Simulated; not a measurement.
# B2O3 (Cmc2_1): V_O (site 2), q = 0, part 2 of 2

One charge state (0) of a vacancy in B2O3 (Cmc2_1), run in a cell of 80 host atoms with 1 O taken out.

Plane-wave PAW DFT, PBEsol; relaxation and single points of a defect supercell.

So far: Set-up; Relaxing the atoms, PBEsol.

## Step 3: Single point on the relaxed structure

Level of this step: plane-wave PAW DFT, PBEsol; single point of a neutral defect supercell on the structure relaxed with PBEsol.

This run also reports how far each state near the gap is spread.

Input file q0.point/input.yaml:

```yaml
crystal:
  checkpoint: "../q0.relax.run"
  host: checkpoint
basis:
  ecutwfc: 420
  xc_grid: 2
hamiltonian:
  xc: pbesol
kpoints:
  mp_grid: { grid: [1, 1, 1], shift: [0.25, 0.25, 0.25] }
scf:
  occupations: { method: fixed }
  max_iter: 80
output:
  forces: true
  eigenvalues: true
  charged_corrections:
    epsilon: [3.12, 2.97, 3.02]
    static_epsilon: [6.32, 6.24, 6.26]
    defect_position: [0.539439, 0.669738, 0.459207]
  eigenstates: { localisation: true }
  populations: true
  band_densities: [{ bands: [v1, v1] }, { bands: [c1, c1] }]
  write_density: true
  write_potential: true
  volumetric_format: npy
checkpoint:
  read: "../q0.relax.run"
  write: "../q0.point.run"
  compress: false
  write_wavefunctions: false
  write_every: 100000
```

Command:

```sh
$ dft run input.yaml --threads 2 --pin off --max-ram 3768MiB --backend cpu --events-out ev --progress --plain --runs-dir out
```

Numbers of over 12 decimals in the logs are rounded to 6 here.

Output:

```text
[...]
crystal.checkpoint: the structure is that of <dir>, a `relax` run, at its step 11: its result, under pbesol at a charge of 0 e; 79 atoms read, 0 with a starting moment; crystal.structure_sha256 for this input is
[...]
Crystal: 79 atoms, lattice volume = 598.497 Å³
Basis set: ecut = 420 eV, 11727 PW (Γ), exchange–correlation on 128×128×120 points (8 copies of the dense FFT grid, shifted against one another)
Bands: 268, of which v1, the nominal top of the filled ones, is band 189 counted from 1 (188 counted from 0)
Symmetry: 1 space group operations
[...]
k-points: 1
[...]
SCF iter   1: F=—  HF=-31314.298708 eV  |F-HF|=—  |Δ(HF+E_count)|=         —  Δρ=2.95e-6  dr2=3.95e-8  ethr=3.30e-11  ⟨swp⟩=3.0  Hψ=635  notcnv=0
[...]
SCF iter   2: F=-31314.298708 eV  HF=-31314.298708 eV  |F-HF|=3.56e-9  |Δ(HF+E_count)|=   5.33e-9  Δρ=1.75e-6  dr2=1.63e-8  ethr=1.04e-11  ⟨swp⟩=7.0  Hψ=1197  notcnv=0
SCF 1 converged in 2 iterations: F = -31314.298708 eV  dr2 = 1.63e-8
[...]
SCF converged after 2 iterations
Free energy (F): -31314.298708 eV
[...]
Internal energy: -31314.298708 eV  (E = F + TS)
E sigma→0 (E₀):  -31314.298708 eV
Fermi energy:    6.937515 eV
[...]
--- Forces (eV/Å), atoms counted from 1 ---
  atom   1  B      0.00031741    -0.00330573    -0.00082041
  atom   2  B     -0.00164308     0.00044008     0.00034481
  [... 22 atoms left out ...]
  atom  25  O     -0.00453754     0.00346597     0.00364084
  [... 3 atoms left out ...]
  atom  29  O      0.00212593    -0.00131475     0.00472098
  [... 2 atoms left out ...]
  atom  32  B      0.00032543    -0.00641412    -0.00623339
  [... 16 atoms left out ...]
  atom  49  O      0.00107403    -0.00043854     0.00208037
  [... 6 atoms left out ...]
  atom  56  O      0.00030027     0.00871593    -0.00315387
  [... 4 atoms left out ...]
  atom  61  B      0.00138446    -0.00700209     0.00474763
  [... 7 atoms left out ...]
  atom  69  O     -0.00113711     0.00282944    -0.00399748
  [... 2 atoms left out ...]
  atom  72  B     -0.00042081    -0.00808440    -0.00289271
  [... 2 atoms left out ...]
  atom  75  O     -0.00235311    -0.00077287     0.00039635
  [... 3 atoms left out ...]
  atom  79  O      0.00355740    -0.00172720    -0.00062860
  max |Σ_I F_I| component: 4.75e-5 eV/Å
--- Band table (eV) ---
[...]
--- Löwdin populations: 79 sites ---
  site symbol       q [e]
     0      B      2.4071
     1      B      2.4072
  [... 22 atoms left out ...]
    24      O      6.3801
  [... 3 atoms left out ...]
    28      O      6.2911
  [... 2 atoms left out ...]
    31      B      2.5491
  [... 16 atoms left out ...]
    48      O      6.2961
  [... 6 atoms left out ...]
    55      O      6.3746
  [... 4 atoms left out ...]
    60      B      2.5908
  [... 7 atoms left out ...]
    68      O      6.2944
  [... 2 atoms left out ...]
    71      B      2.5595
  [... 2 atoms left out ...]
    74      O      6.3841
  [... 3 atoms left out ...]
    78      O      6.2950
  spilling = 0.007276 (of n_electrons = 378.000000)
--- Band densities, each state counted as filled ---
  window                                       electrons  max residual (eV)  cut levels
  bands: [v1, v1]                               2.000000             3.1e-9           0
  bands: [c1, c1]                               2.000000             1.6e-5           0
```

Run time: 13 s. Hardware: 2 threads of Arm Neoverse V2, shared host; peak memory 1 GiB; 25 s of CPU time.

From eigenstates.tsv, first k-point; energies on the run's zero. The participation number counts the atoms that a state is spread over, of 79; bands count from 0.

```tsv
spin	band	energy (eV)	occupation	participation	largest share on	share
both	183	5.441	2.00	33.9	O35	0.06
both	184	5.458	2.00	28.2	O46	0.08
both	185	5.481	2.00	30.7	O6	0.07
both	186	5.496	2.00	28.7	O66	0.08
both	187	5.583	2.00	39.0	O66	0.05
both	188	6.938	2.00	10.0	B61	0.17
both	189	11.930	0.00	5.6	B32	0.36
both	190	12.178	0.00	6.1	B61	0.30
both	191	14.261	0.00	38.3	B72	0.08
both	192	14.538	0.00	70.4	O67	0.02
both	193	14.583	0.00	61.3	B71	0.03
```

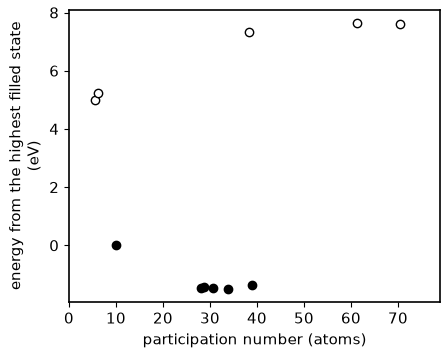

States next to the filling edge at the first k-point: energy against spread. Filled marks are occupied, open marks empty.

Under PBEsol at one point at (¼, ¼, ¼), the highest filled state is spread over 10 of 79 atoms, and the lowest empty one, 4.99 eV above it, is spread over 6 of 79 atoms.

Löwdin populations of the atoms near the centre, and their excess over far atoms of the same element, which can also hold differences between inequivalent host sites (the log counts sites from 0):

```tsv
atom	distance from the centre (Å)	electrons	excess
B61	1.37	2.591	0.184
B72	1.43	2.560	0.152
B32	1.45	2.549	0.142
O25	2.29	6.380	0.047
O56	2.32	6.375	0.041
O75	2.33	6.384	0.051
O79	2.35	6.295	-0.039
O29	2.36	6.291	-0.042
```

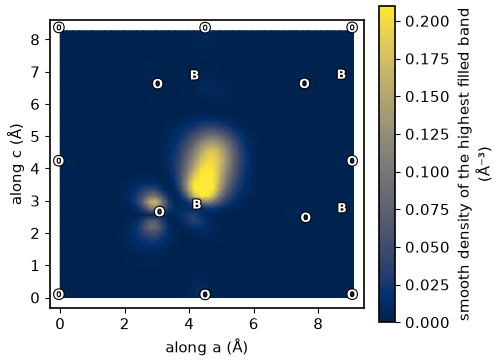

Smooth density of the highest filled band in the ac plane at fractional y = 0.670, through the centre, with atoms of B and O within 0.45 Å of it.

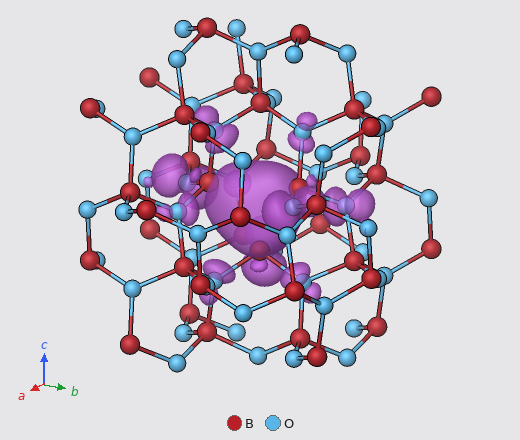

Surface of smooth density of the highest filled band = 0.028 Å⁻³, which holds about 70 % of the integral of its size. Atoms within 5.5 Å of the centre are drawn.

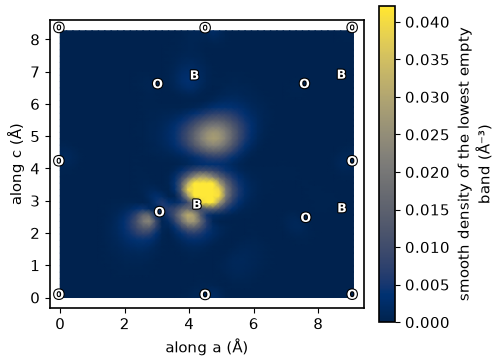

Smooth density of the lowest empty band in the ac plane at fractional y = 0.670, through the centre, with atoms of B and O within 0.45 Å of it.

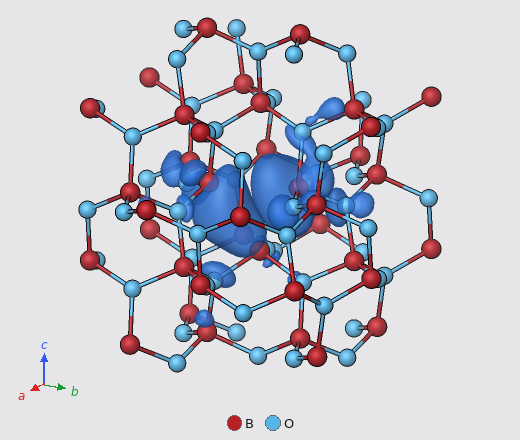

Surface of smooth density of the lowest empty band = 0.031 Å⁻³, which holds about 70 % of the integral of its size. Atoms within 5.5 Å of the centre are drawn.

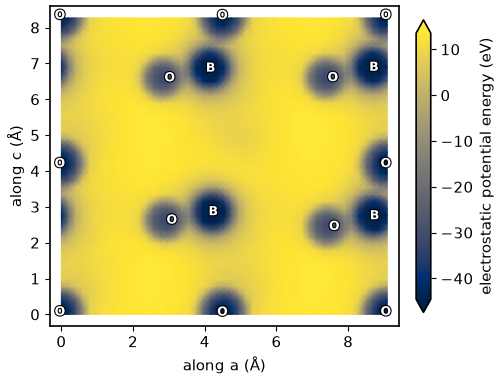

Electrostatic potential energy in the ac plane at fractional y = 0.670, through the centre, with atoms of B and O within 0.45 Å of it. With pseudopotentials it is smooth inside the atoms' cores, unlike the true potential.

## Step 4: What came out

| Property | Result |
| --- | --- |
| charge | 0 |
| total moment | none, the run has no spin polarisation |
| energy gained in the first finished relaxation of this state as set up | 2.72 eV, from the randomly displaced start |
| largest displacement from the ideal sites | 0.17 Å |
| atoms nearest to the centre | B 1.37, B 1.43, B 1.45, O 2.29, O 2.32, O 2.33, O 2.35, O 2.36, O 2.36, O 2.37, O 2.39 Å |
| highest filled state at the first k-point | spread over 10 of 79 atoms |
| lowest empty state at the first k-point | 4.99 eV above it, spread over 6 of 79 atoms |

At charge 0 the cell relaxes by 2.72 eV from its start (a figure that depends in part on that start) in its first finished relaxation; after the last one (PBEsol) atoms stand up to 0.17 Å from the ideal sites; at the first k-point the highest filled state is spread over 10 of 79 atoms and the lowest empty one lies 4.99 eV above it. place-levels (PBEsol) holds charge 0 at 0 μB, and puts (+1/0) at 2.02 eV (no change of the lowest state) and (0/−1) at 5.38 eV above the valence top, with a gap of 8.41 eV. The energy fell by 2.725 eV from the randomly displaced start; against the sites as typed, O25 ends farthest off, by 0.17 Å, once the mean shift is taken out. Keep in mind: one k-point off the zone centre stands for the whole zone; the images are only 8.3 Å apart; PBEsol makes the gap too small and tends to spread out bound carriers.

[Logs are printed without paths, hosts, clocks, repeated set-up lines and the standing remarks that a program may print on its own settings, such as how far it seeks lower states.]

[Hosts, paths, dates, database ids (printed as entryN), source tags and the programs' standing remarks are cut or masked in the printed files.]

[A defect's name tells the site on which it was built; relaxed atoms can leave that site.]

[For some hosts the program warned that the k-mesh of the response run may be too coarse for force constants and the static dielectric constant; such warnings are not shown here.]
